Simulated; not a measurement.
**B_P (0) in a 72-atom cell of AlPO4 (P3_121)**

Aim: the structure, spin and electronic states of B_P in AlPO4 (P3_121) with charge 0. The model is a cell of 72 host atoms with 1 P taken out and 1 B put in.

Program: an electronic-structure code. Level of theory: plane-wave PAW DFT, PBEsol; relaxation and single points of a defect supercell. Results are calculated unless marked as measured.

## Step 1: Set-up

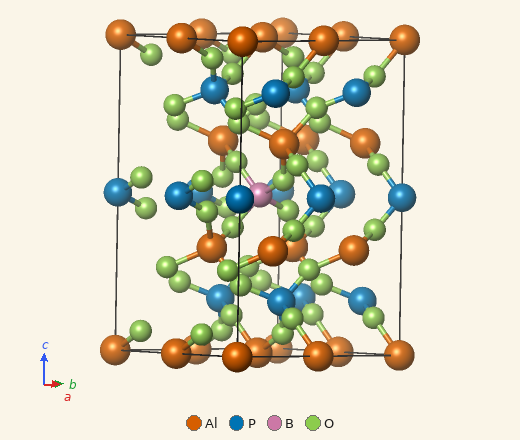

The cell as given, slightly off an axis (aluminium orange, phosphorus blue, boron pink, oxygen green). Bonds to atoms that aren't drawn are left out. Some periodic images of atoms are drawn too.

The cell holds 72 atoms: 12 Al, 11 P, 1 B and 48 O. Its edges and angles: a = 9.958 Å, b = 9.958 Å, c = 11.022 Å, α = 90.0°, β = 90.0°, γ = 120.0°. It derives from AlPO4 (space group P3_121). Nearest the centre at fractional (0.266, 0.266, 0.500): B6 at 0.00 Å, O10 at 1.54 Å, O8 at 1.54 Å, O13 at 1.54 Å, O18 at 1.54 Å, Al1 at 3.11 Å, Al2 at 3.11 Å, Al38 at 3.11 Å.

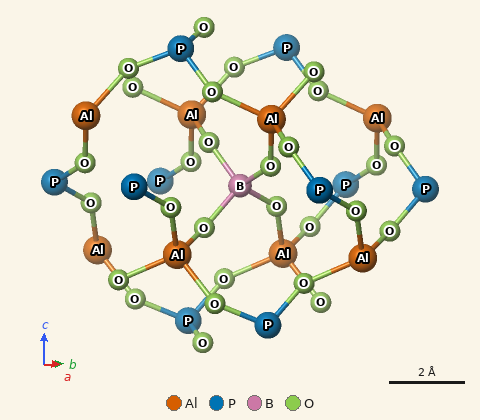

The atoms within 5 Å of the centre.

As a file:

```xyz
72
Lattice="9.9577 0.0000 0.0000 -4.9788 8.6236 0.0000 0.0000 0.0000 11.0222" Properties=species:S:1:pos:R:3 pbc="T T T"
Al    2.3260    0.0000    3.6741
Al   -1.1630    2.0144    7.3481
Al    1.3264    2.2975    0.0000
P     2.3267    0.0000    9.1851
P    -1.1634    2.0150    1.8370
B     1.3261    2.2968    5.5111
O     0.2493    1.7871    1.2808
O     0.8171    3.6341    4.9548
O    -1.0664    3.2024    8.6289
O     2.7387    2.5247    6.0673
O     3.3066    0.6777    2.3933
O     1.4230    1.1094    9.7414
O     1.3434    1.2550    4.3815
O     3.2202    0.5360    8.0555
O     2.9046    2.5208    0.7074
O    -1.1460    3.0568    2.9666
O     0.7308    3.7758   10.3148
O     0.4151    1.7910    6.6407
Al   -0.1634    4.3118    3.6741
Al   -3.6524    6.3262    7.3481
Al   -1.1630    6.6093    0.0000
P    -0.1627    4.3118    9.1851
P    -3.6528    6.3268    1.8370
P    -1.1634    6.6086    5.5111
O    -2.2402    6.0989    1.2808
O    -1.6723    7.9459    4.9548
O    -3.5558    7.5142    8.6289
O     0.2493    6.8365    6.0673
O     0.8171    4.9895    2.3933
O    -1.0664    5.4212    9.7414
O    -1.1460    5.5668    4.3815
O     0.7308    4.8478    8.0555
O     0.4151    6.8326    0.7074
O    -3.6354    7.3686    2.9666
O    -1.7586    8.0877   10.3148
O    -2.0743    6.1028    6.6407
Al    7.3048    0.0000    3.6741
Al    3.8159    2.0144    7.3481
Al    6.3053    2.2975    0.0000
P     7.3056    0.0000    9.1851
P     3.8155    2.0150    1.8370
P     6.3049    2.2968    5.5111
O     5.2281    1.7871    1.2808
O     5.7960    3.6341    4.9548
O     3.9124    3.2024    8.6289
O     7.7175    2.5247    6.0673
O     8.2854    0.6777    2.3933
O     6.4019    1.1094    9.7414
O     6.3223    1.2550    4.3815
O     8.1991    0.5360    8.0555
O     7.8834    2.5208    0.7074
O     3.8329    3.0568    2.9666
O     5.7097    3.7758   10.3148
O     5.3940    1.7910    6.6407
Al    4.8154    4.3118    3.6741
Al    1.3264    6.3262    7.3481
Al    3.8159    6.6093    0.0000
P     4.8161    4.3118    9.1851
P     1.3261    6.3268    1.8370
P     3.8155    6.6086    5.5111
O     2.7387    6.0989    1.2808
O     3.3066    7.9459    4.9548
O     1.4230    7.5142    8.6289
O     5.2281    6.8365    6.0673
O     5.7960    4.9895    2.3933
O     3.9124    5.4212    9.7414
O     3.8329    5.5668    4.3815
O     5.7097    4.8478    8.0555
O     5.3940    6.8326    0.7074
O     1.3434    7.3686    2.9666
O     3.2202    8.0877   10.3148
O     2.9046    6.1028    6.6407
```

The host's dielectric constants go in as inputs: (2.41, 2.41, 2.45) for the electrons alone, 4.71 with the ions, from a response run on this crystal (DFPT, PBEsol) at that run's own cell.

The cell's shortest repeat is 10.0 Å.

## Step 2: Geometry, PBEsol

Random displacements of about 0.05 Å break the site symmetry at the start, so that the relaxation can reach a distorted minimum if there is one. Forces are taken at one point at (¼, ¼, ¼).

q0.relax/input.yaml

```yaml
crystal:
  lattice:
    - [4.9788425, 3.0e-08, 0.0]
    - [-2.48942127, 4.31180407, 0.0]
    - [0.0, 0.0, 11.02217119]
  atoms:
    - { symbol: Al, position: [0.46717172, 0.0, 0.33333333] }
    - { symbol: Al, position: [0.0, 0.46717172, 0.66666667] }
    - { symbol: Al, position: [0.53282828, 0.53282828, 0.0] }
    - { symbol: P, position: [0.46732054, 0.0, 0.83333333] }
    - { symbol: P, position: [0.0, 0.46732054, 0.16666667] }
    - { symbol: P, position: [0.53267946, 0.53267946, 0.5] }
    - { symbol: O, position: [0.25729462, 0.41445917, 0.11620082] }
    - { symbol: O, position: [0.58554083, 0.84283545, 0.44953416] }
    - { symbol: O, position: [0.15716455, 0.74270538, 0.78286749] }
    - { symbol: O, position: [0.84283545, 0.58554083, 0.55046584] }
    - { symbol: O, position: [0.74270538, 0.15716455, 0.21713251] }
    - { symbol: O, position: [0.41445917, 0.25729462, 0.88379918] }
    - { symbol: O, position: [0.41536402, 0.29106463, 0.3975139] }
    - { symbol: O, position: [0.70893537, 0.12429939, 0.73084723] }
    - { symbol: O, position: [0.87570061, 0.58463598, 0.06418056] }
    - { symbol: O, position: [0.12429939, 0.70893537, 0.26915277] }
    - { symbol: O, position: [0.58463598, 0.87570061, 0.93581944] }
    - { symbol: O, position: [0.29106463, 0.41536402, 0.6024861] }
  supercell: [2, 2, 1]
  defects: [{ substitution: { at: 5, symbol: B } }]
basis:
  ecutwfc: 420
  xc_grid: 2
hamiltonian:
  xc: pbesol
kpoints:
  mp_grid: { grid: [1, 1, 1], shift: [0.25, 0.25, 0.25] }
scf:
  occupations: { method: fixed }
  max_iter: 80
output:
  forces: true
  charged_corrections: { epsilon: [2.41, 2.41, 2.45], static_epsilon: 4.71 }
relax:
  f_tol: 0.02
  max_steps: 80
  random_displacement: { amplitude: 0.05, seed: 3819 }
checkpoint:
  write: "../q0.relax.run"
  compress: false
  write_wavefunctions: true
  write_every: 100000
```

On the command line:

```bash
$ dft run input.yaml --threads 4 --pin off --max-ram 7536MiB --backend cpu --events-out ev --progress --plain --runs-dir out
```

Numbers of over 12 decimals in the logs are rounded to 6 here.

The program printed:

```text
[... repeated set-up lines and file paths are left out, and long positions are rounded to six places ...]
Engine: dft, aarch64-unknown-linux-gnu
Pseudopotentials: kind: paw
Pseudopotential: Al, paw, valence charge 3, recommended cutoff 420 eV (normal), Al.paw
Pseudopotential: P, paw, valence charge 5, recommended cutoff 420 eV (normal), P.paw
Pseudopotential: B, paw, valence charge 3, recommended cutoff 420 eV (normal), B.paw
Pseudopotential: O, paw, valence charge 6, recommended cutoff 420 eV (normal), O.paw
Functional definition: PBEsol
  exchange = pbesol_x
  correlation = pbesol_c
Crystal: 72 atoms, lattice volume = 946.487 Å³
Basis set: ecut = 420 eV, 18493 PW (Γ), exchange–correlation on 144×144×150 points (8 copies of the dense FFT grid, shifted against one another)
Bands: 263, of which v1, the nominal top of the filled ones, is band 191 counted from 1 (190 counted from 0)
Symmetry: 1 space group operations
k-points: 1
Non-local potential: Al, projectors of the file, l = 0: 2, l = 1: 2, l = 2: 1
Non-local potential: P, projectors of the file, l = 0: 2, l = 1: 2, l = 2: 2
Non-local potential: B, projectors of the file, l = 0: 2, l = 1: 2, l = 2: 1
Non-local potential: O, projectors of the file, l = 0: 2, l = 1: 2, l = 2: 1
PAW form: soft (Blöchl's): semilocal exchange-correlation on the pseudo side does not see the compensation charge
PAW frozen core: Al, regenerated for the run's functional, and the local potential with it (the file was generated under x = pbe(κ = 0.804, μ = 0.219515), c = pbe(β = 0.066725))
PAW frozen core: P, regenerated for the run's functional, and the local potential with it (the file was generated under x = pbe(κ = 0.804, μ = 0.219515), c = pbe(β = 0.066725))
PAW frozen core: B, regenerated for the run's functional, and the local potential with it (the file was generated under x = pbe(κ = 0.804, μ = 0.219515), c = pbe(β = 0.066725))
PAW frozen core: O, regenerated for the run's functional, and the local potential with it (the file was generated under x = pbe(κ = 0.804, μ = 0.219515), c = pbe(β = 0.066725))
PAW one-centre angular grid: Al, 110 points (default); XC on 64 Gauss nodes
PAW one-centre angular grid: P, 110 points (default); XC on 64 Gauss nodes
PAW one-centre angular grid: B, 110 points (default); XC on 64 Gauss nodes
PAW one-centre angular grid: O, 110 points (default); XC on 64 Gauss nodes
Initial density: superposition of atomic densities (neutral atoms: chi_scale 0, normalization atom), corrected by the library's trained network
Initial wavefunctions: pseudopotential atomic-orbital guess
Functional: x = pbesol(κ = 0.804, μ = 0.123457), c = pbesol(β = 0.046)
SCF iter   1: F=—  HF=-41570.159999 eV  |F-HF|=—  |Δ(HF+E_count)|=         —  Δρ=2.21e-2  dr2=5.37e0  ethr=1.77e-3  ⟨swp⟩=5.0  Hψ=961  notcnv=0  defer=69
preconditioner: auto → Resta (q_TF=auto, 2.345 Å⁻¹)  ε∞=3.0  [insulator: Δε(μ)=0.146 eV  Ē_g=16.508 eV  n_scr=212 (ndim 8)  ℏωp=23.6 eV  f_vac=0.133  ε∞_Penn≈3.0]
SCF iter   2: F=—  HF=-41570.580769 eV  |F-HF|=—  |Δ(HF+E_count)|=   4.21e-1  Δρ=4.12e-2  dr2=2.00e1  ethr=1.41e-3  ⟨swp⟩=3.0  Hψ=432  notcnv=0  defer=70  recentre
SCF iter   3: F=—  HF=-41569.593272 eV  |F-HF|=—  |Δ(HF+E_count)|=   9.87e-1  Δρ=2.59e-2  dr2=7.62e0  ethr=1.41e-3  ⟨swp⟩=3.0  Hψ=421  notcnv=0  defer=70
SCF iter   4: F=—  HF=-41569.542319 eV  |F-HF|=—  |Δ(HF+E_count)|=   5.10e-2  Δρ=2.70e-2  dr2=7.85e0  ethr=1.41e-3  ⟨swp⟩=3.0  Hψ=371  notcnv=0  defer=70
SCF iter   5: F=—  HF=-41568.959029 eV  |F-HF|=—  |Δ(HF+E_count)|=   5.83e-1  Δρ=1.55e-2  dr2=1.37e0  ethr=1.41e-3  ⟨swp⟩=3.0  Hψ=203  notcnv=0  defer=70
SCF iter   6: F=—  HF=-41568.948647 eV  |F-HF|=—  |Δ(HF+E_count)|=   1.04e-2  Δρ=1.80e-2  dr2=2.11e0  ethr=3.60e-4  ⟨swp⟩=2.0  Hψ=275  notcnv=0  defer=70
SCF iter   7: F=—  HF=-41568.918951 eV  |F-HF|=—  |Δ(HF+E_count)|=   2.97e-2  Δρ=1.05e-2  dr2=7.71e-1  ethr=3.60e-4  ⟨swp⟩=3.0  Hψ=297  notcnv=0  defer=70
SCF iter   8: F=—  HF=-41568.885302 eV  |F-HF|=—  |Δ(HF+E_count)|=   3.36e-2  Δρ=1.23e-2  dr2=1.02e0  ethr=2.02e-4  ⟨swp⟩=2.0  Hψ=199  notcnv=0  defer=70
SCF iter   9: F=—  HF=-41568.882089 eV  |F-HF|=—  |Δ(HF+E_count)|=   3.21e-3  Δρ=1.44e-2  dr2=2.29e0  ethr=2.02e-4  ⟨swp⟩=2.0  Hψ=203  notcnv=0  defer=70
SCF iter  10: F=—  HF=-41568.844701 eV  |F-HF|=—  |Δ(HF+E_count)|=   3.74e-2  Δρ=5.18e-3  dr2=1.26e-1  ethr=2.02e-4  ⟨swp⟩=2.0  Hψ=278  notcnv=0  defer=67
SCF iter  11: F=—  HF=-41568.840699 eV  |F-HF|=—  |Δ(HF+E_count)|=   4.00e-3  Δρ=6.53e-3  dr2=3.15e-1  ethr=3.29e-5  ⟨swp⟩=2.0  Hψ=199  notcnv=0  defer=68  recentre
SCF iter  12: F=—  HF=-41568.837458 eV  |F-HF|=—  |Δ(HF+E_count)|=   3.24e-3  Δρ=4.51e-3  dr2=1.02e-1  ethr=3.29e-5  ⟨swp⟩=2.0  Hψ=199  notcnv=0  defer=67
SCF iter  13: F=—  HF=-41568.833610 eV  |F-HF|=—  |Δ(HF+E_count)|=   3.85e-3  Δρ=1.85e-3  dr2=1.69e-2  ethr=2.66e-5  ⟨swp⟩=2.0  Hψ=199  notcnv=0  defer=70
SCF iter  14: F=—  HF=-41568.834005 eV  |F-HF|=—  |Δ(HF+E_count)|=   3.95e-4  Δρ=3.28e-3  dr2=5.89e-2  ethr=4.43e-6  ⟨swp⟩=2.0  Hψ=200  notcnv=0  defer=70  recentre
SCF iter  15: F=—  HF=-41568.834783 eV  |F-HF|=—  |Δ(HF+E_count)|=   7.78e-4  Δρ=2.68e-3  dr2=7.10e-2  ethr=4.43e-6  ⟨swp⟩=2.0  Hψ=199  notcnv=0  defer=70
SCF iter  16: F=—  HF=-41568.833464 eV  |F-HF|=—  |Δ(HF+E_count)|=   1.32e-3  Δρ=1.26e-3  dr2=8.64e-3  ethr=4.43e-6  ⟨swp⟩=1.0  Hψ=198  notcnv=0  defer=70
SCF iter  17: F=—  HF=-41568.833236 eV  |F-HF|=—  |Δ(HF+E_count)|=   2.27e-4  Δρ=4.15e-3  dr2=1.07e-1  ethr=2.26e-6  ⟨swp⟩=2.0  Hψ=270  notcnv=0  defer=68
SCF iter  18: F=—  HF=-41568.832634 eV  |F-HF|=—  |Δ(HF+E_count)|=   6.03e-4  Δρ=2.88e-3  dr2=8.94e-2  ethr=2.26e-6  ⟨swp⟩=1.0  Hψ=263  notcnv=0  defer=68
SCF iter  19: F=—  HF=-41568.832176 eV  |F-HF|=—  |Δ(HF+E_count)|=   4.58e-4  Δρ=8.27e-4  dr2=6.59e-3  ethr=2.26e-6  ⟨swp⟩=1.0  Hψ=198  notcnv=0  defer=68
SCF iter  20: F=—  HF=-41568.832144 eV  |F-HF|=—  |Δ(HF+E_count)|=   3.23e-5  Δρ=4.46e-4  dr2=1.71e-3  ethr=1.72e-6  ⟨swp⟩=1.0  Hψ=198  notcnv=0  defer=68
SCF iter  21: F=—  HF=-41568.832129 eV  |F-HF|=—  |Δ(HF+E_count)|=   1.54e-5  Δρ=3.50e-4  dr2=1.06e-3  ethr=4.48e-7  ⟨swp⟩=1.0  Hψ=198  notcnv=0  defer=68
SCF iter  22: F=—  HF=-41568.832122 eV  |F-HF|=—  |Δ(HF+E_count)|=   6.44e-6  Δρ=1.57e-4  dr2=1.67e-4  ethr=2.77e-7  ⟨swp⟩=2.0  Hψ=199  notcnv=0  defer=69
SCF iter  23: F=—  HF=-41568.832120 eV  |F-HF|=—  |Δ(HF+E_count)|=   1.69e-6  Δρ=7.48e-5  dr2=5.02e-5  ethr=4.37e-8  ⟨swp⟩=1.0  Hψ=198  notcnv=0  defer=69
SCF iter  24: F=-41568.832118 eV  HF=-41568.832121 eV  |F-HF|=2.22e-6  |Δ(HF+E_count)|=   1.38e-7  Δρ=2.15e-5  dr2=3.77e-6  ethr=2.62e-9  ⟨swp⟩=4.0  Hψ=746  notcnv=0
SCF 1 converged in 24 iterations: F = -41568.832118 eV  dr2 = 3.77e-6
  greatest PAW one-centre occupation: 0.867 electrons in one spin orbital (limit 2), on the O atom at site 34 (counted from 0), in its partial waves of l = 0
relax step   1: F+E_penalty+E_count = -41568.83211835 eV  Δ(F+E_penalty+E_count) = +0.000e0 eV  max|allowed force component| = 5.906e0 eV/Å  Δτ_max = 0.0000 Å  (24 SCF iters, dr2 threshold 1.00e-5 eV, accepted)
[... the SCF cycles and remarks between the steps are left out from here to the last step ...]
relax step   2: F+E_penalty+E_count = -41571.25872430 eV  Δ(F+E_penalty+E_count) = -2.427e0 eV  max|allowed force component| = 3.782e0 eV/Å  Δτ_max = 0.0816 Å  (30 SCF iters, dr2 threshold 1.00e-4 eV, accepted)
relax step   3: F+E_penalty+E_count = -41572.67169949 eV  Δ(F+E_penalty+E_count) = -1.413e0 eV  max|allowed force component| = 3.505e-1 eV/Å  Δτ_max = 0.0741 Å  (25 SCF iters, dr2 threshold 1.00e-4 eV, accepted)
relax step   4: F+E_penalty+E_count = -41572.68491991 eV  Δ(F+E_penalty+E_count) = -1.322e-2 eV  max|allowed force component| = 2.551e-1 eV/Å  Δτ_max = 0.0549 Å  (23 SCF iters, dr2 threshold 7.68e-6 eV, accepted)
relax step   5: F+E_penalty+E_count = -41572.69542618 eV  Δ(F+E_penalty+E_count) = -1.051e-2 eV  max|allowed force component| = 5.380e-2 eV/Å  Δτ_max = 0.0310 Å  (23 SCF iters, dr2 threshold 4.07e-6 eV, accepted)
relax step   6: F+E_penalty+E_count = -41572.69590484 eV  Δ(F+E_penalty+E_count) = -4.787e-4 eV  max|allowed force component| = 1.151e-1 eV/Å  Δτ_max = 0.0263 Å  (26 SCF iters, accepted)
relax step   7: F+E_penalty+E_count = -41572.69692158 eV  Δ(F+E_penalty+E_count) = -1.017e-3 eV  max|allowed force component| = 2.006e-2 eV/Å  Δτ_max = 0.0087 Å  (19 SCF iters, dr2 threshold 8.28e-7 eV, accepted)
SCF iter   1: F=—  HF=-41572.698371 eV  |F-HF|=—  |Δ(HF+E_count)|=         —  Δρ=2.08e-3  dr2=2.33e-2  ethr=1.31e-3  ⟨swp⟩=3.0  Hψ=328  notcnv=0  defer=67
SCF iter   2: F=—  HF=-41572.785220 eV  |F-HF|=—  |Δ(HF+E_count)|=   8.68e-2  Δρ=1.91e-2  dr2=2.62e0  ethr=6.09e-6  ⟨swp⟩=3.0  Hψ=460  notcnv=0  defer=70
SCF iter   3: F=—  HF=-41572.706042 eV  |F-HF|=—  |Δ(HF+E_count)|=   7.92e-2  Δρ=1.05e-2  dr2=6.82e-1  ethr=6.09e-6  ⟨swp⟩=3.0  Hψ=381  notcnv=0  defer=70
SCF iter   4: F=—  HF=-41572.699707 eV  |F-HF|=—  |Δ(HF+E_count)|=   6.33e-3  Δρ=4.33e-3  dr2=1.31e-1  ethr=6.09e-6  ⟨swp⟩=2.0  Hψ=200  notcnv=0  defer=70
SCF iter   5: F=—  HF=-41572.705071 eV  |F-HF|=—  |Δ(HF+E_count)|=   5.36e-3  Δρ=7.47e-3  dr2=4.91e-1  ethr=6.09e-6  ⟨swp⟩=2.0  Hψ=295  notcnv=0  defer=70  recentre
SCF iter   6: F=—  HF=-41572.699987 eV  |F-HF|=—  |Δ(HF+E_count)|=   5.08e-3  Δρ=5.20e-3  dr2=2.00e-1  ethr=6.09e-6  ⟨swp⟩=2.0  Hψ=295  notcnv=0  defer=70
SCF iter   7: F=—  HF=-41572.699138 eV  |F-HF|=—  |Δ(HF+E_count)|=   8.48e-4  Δρ=3.59e-3  dr2=9.40e-2  ethr=6.09e-6  ⟨swp⟩=2.0  Hψ=199  notcnv=0  defer=70
SCF iter   8: F=—  HF=-41572.698710 eV  |F-HF|=—  |Δ(HF+E_count)|=   4.29e-4  Δρ=2.06e-3  dr2=3.02e-2  ethr=6.09e-6  ⟨swp⟩=1.0  Hψ=198  notcnv=0  defer=70
SCF iter   9: F=—  HF=-41572.698585 eV  |F-HF|=—  |Δ(HF+E_count)|=   1.25e-4  Δρ=1.21e-3  dr2=1.04e-2  ethr=6.09e-6  ⟨swp⟩=1.0  Hψ=198  notcnv=0  defer=70
SCF iter  10: F=—  HF=-41572.698541 eV  |F-HF|=—  |Δ(HF+E_count)|=   4.35e-5  Δρ=7.56e-4  dr2=4.10e-3  ethr=2.72e-6  ⟨swp⟩=1.0  Hψ=198  notcnv=0  defer=70
SCF iter  11: F=—  HF=-41572.698524 eV  |F-HF|=—  |Δ(HF+E_count)|=   1.71e-5  Δρ=2.36e-4  dr2=3.93e-4  ethr=1.07e-6  ⟨swp⟩=1.0  Hψ=198  notcnv=0  defer=70
SCF iter  12: F=—  HF=-41572.698529 eV  |F-HF|=—  |Δ(HF+E_count)|=   4.57e-6  Δρ=4.21e-5  dr2=1.26e-5  ethr=1.03e-7  ⟨swp⟩=1.0  Hψ=198  notcnv=0  defer=70
SCF iter  13: F=—  HF=-41572.697121 eV  |F-HF|=—  |Δ(HF+E_count)|=   1.41e-3  Δρ=1.88e-5  dr2=2.08e-6  ethr=3.31e-9  ⟨swp⟩=2.0  Hψ=269  notcnv=0  defer=70
SCF iter  14: F=—  HF=-41572.697122 eV  |F-HF|=—  |Δ(HF+E_count)|=   1.10e-6  Δρ=8.60e-5  dr2=6.29e-5  ethr=5.44e-10  ⟨swp⟩=2.0  Hψ=409  notcnv=0  defer=70  recentre
SCF iter  15: F=—  HF=-41572.697121 eV  |F-HF|=—  |Δ(HF+E_count)|=   9.99e-7  Δρ=2.28e-5  dr2=4.73e-6  ethr=5.44e-10  ⟨swp⟩=2.0  Hψ=343  notcnv=0  defer=70
SCF iter  16: F=-41572.697121 eV  HF=-41572.697121 eV  |F-HF|=1.72e-8  |Δ(HF+E_count)|=   5.50e-8  Δρ=2.95e-6  dr2=6.07e-8  ethr=2.62e-11  ⟨swp⟩=3.0  Hψ=754  notcnv=0
SCF 8 converged in 16 iterations: F = -41572.697121 eV  dr2 = 6.07e-8
relax step   8: F+E_penalty+E_count = -41572.69712076 eV  Δ(F+E_penalty+E_count) = -1.992e-4 eV  max|allowed force component| = 7.639e-3 eV/Å  Δτ_max = 0.0086 Å  (16 SCF iters, accepted)
NSCF: frozen V_eff on 1 k-points
the band table was solved once a step of the walk had ended and its energy, with any forces and stress, was formed, with the checks that follow a solve (1361 applications of the Hamiltonian). They found nothing against the state; [...]
SCF converged after 16 iterations
Free energy (F): -41572.697121 eV
Harris-Foulkes:  -41572.697121 eV  (|F-HF|=1.72e-8)
Internal energy: -41572.697121 eV  (E = F + TS)
E sigma→0 (E₀):  -41572.697121 eV
Fermi energy:    2.173578 eV
--- Per-component energies (eV) ---
  E_band       = -1907.241066
  E_kinetic    = 9730.384584
  E_local      = -24893.514386  (includes V_loc(G=0)·N_el)
  E_nonlocal   = 2793.398632
  E_hartree    = 8963.295724
  E_xc         = -4696.694885
  E_vxc        = -5571.976237  (∫ρ·V_xc dr)
  E_paw        = -18981.144584  (= ΣΔE_a)
  E_vpaw       = -1892.246647  (= ΣTr[D̂ρ^β])
  E_aug_tail   = 0.121172  (compensation charges beyond the density's cutoff)
  E_ewald      = -14490.988633
  E_core_change = 2.445256  (= ΣΔE_core)
  E_smearing   = -0.000000  (= −TS)
  E_closure    = -0.000000  (closes the sum)
  Σ components = -41572.697121   (vs F -41572.697121, Δ=0.00e0)
--- Forces (eV/Å), atoms counted from 1 ---
  atom   1  Al    -0.00186733    -0.00211777     0.00209447
  atom   2  Al    -0.00041770    -0.00143116     0.00070323
  [... 3 atoms left out ...]
  atom   6  B      0.00184687    -0.00387669    -0.00128578
  [... 1 atom left out ...]
  atom   8  O      0.00031316    -0.00229173     0.00377224
  [... 1 atom left out ...]
  atom  10  O      0.00251332     0.00297444    -0.00123255
  [... 2 atoms left out ...]
  atom  13  O      0.00007254    -0.00054116    -0.00139493
  [... 4 atoms left out ...]
  atom  18  O     -0.00156942     0.00224846     0.00043397
  atom  19  Al    -0.00763885     0.00418054    -0.00440481
  [... 18 atoms left out ...]
  atom  38  Al     0.00371769    -0.00154180    -0.00075103
  [... 7 atoms left out ...]
  atom  46  O     -0.00021138    -0.00061929     0.00045959
  [... 26 atoms left out ...]
  max |Σ_I F_I| component: 4.30e-5 eV/Å
--- Band table (eV) ---
  k-point 0: bands = ["-18.2366", "-18.1845", "-18.1687", "-18.1366", [... 255 left out ...] "13.3175", "13.3903", "13.4758", "13.5219"]
--- Relaxed structure (8 steps of the walk, 8 accepted, 0 SCFs on fresh bases) ---
  F+E_penalty+E_count = -41572.69712076 eV   max|allowed force component| = 7.639e-3 eV/Å
  atoms:
    - { symbol: Al, position: [0.230988, 0.002402, 0.338484] }
    - { symbol: Al, position: [0.003054, 0.231393, 0.661545] }
    [... 3 atoms left out ...]
    - { symbol: B, position: [0.264983, 0.264331, 0.500232] }
    [... 1 atom left out ...]
    - { symbol: O, position: [0.288379, 0.411376, 0.456452] }
    [... 1 atom left out ...]
    - { symbol: O, position: [0.411721, 0.286444, 0.543730] }
    [... 2 atoms left out ...]
    - { symbol: O, position: [0.206755, 0.148412, 0.405283] }
    [... 4 atoms left out ...]
    - { symbol: O, position: [0.149637, 0.207296, 0.595535] }
    - { symbol: Al, position: [0.236621, 0.492625, 0.337615] }
    [... 18 atoms left out ...]
    - { symbol: Al, position: [0.493888, 0.235792, 0.662527] }
    [... 7 atoms left out ...]
    - { symbol: O, position: [0.916665, 0.289653, 0.551047] }
    [... 26 atoms left out ...]
```

Run time: 2 min. Hardware: 4 threads of Arm Neoverse V2, shared host; peak memory 1.6 GiB; 7.7 min of CPU time.

[end of part 1 of 2]

[Logs are printed without paths, hosts, clocks, repeated set-up lines and the standing remarks that a program may print on its own settings, such as how far it seeks lower states.]

[Hosts, paths, dates, database ids (printed as entryN), source tags and the programs' standing remarks are cut or masked in the printed files.]

[A defect's name tells the site on which it was built; relaxed atoms can leave that site.]

[For some hosts the program warned that the k-mesh of the response run may be too coarse for force constants and the static dielectric constant; such warnings are not shown here.]
